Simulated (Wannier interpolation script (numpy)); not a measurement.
# ZrOs: spin Hall effect against filling

ZrOs in the cubic space group Pm3̄m; a = 3.263 Å. PBEsol with spin–orbit coupling in the unnamed code, Wannier interpolation from 4 × 4 × 4 to 76 × 76 × 76 k-points, with Fermi occupations at 300 K. Here σ^z_xy means spin along z carried along x by a field along y, in units of (ħ/e) S/cm; papers that use ħ/2e print twice the number. In this cubic crystal one number holds for every such set of perpendicular axes, up to the sign.

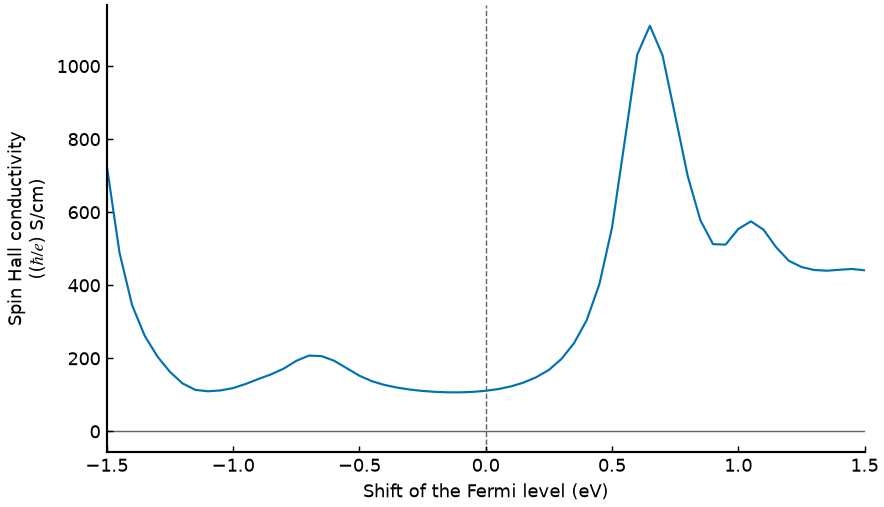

The spin Hall conductivity of the neutral crystal, at zero shift, is 111 (ħ/e) S/cm. Within 0.1 eV to either side it lies between 107 and 123 (ħ/e) S/cm. Over the range shown the sign stays the same. The curve lies farthest from zero at +0.65 eV, with 1110 (ħ/e) S/cm. Quantum ESPRESSO, with its own potentials, gives 125 (ħ/e) S/cm for the same cell, so the digits say more than the method can. Small kinks in the curve can come from the finite mesh. The bands are held fixed while the Fermi level moves. The sum holds the intrinsic contribution only, without scattering.

Values given without a source come from calculations.

Run time: 47 s on 2 threads of Arm Neoverse V2, shared host (Wannier interpolation script, sums over meshes up to 76×76×76, PBEsol, spin-orbit, ZrOs, 2 atoms, k-mesh 4×4×4, cutoff 420 eV). The earlier runs whose files it reads are not counted.
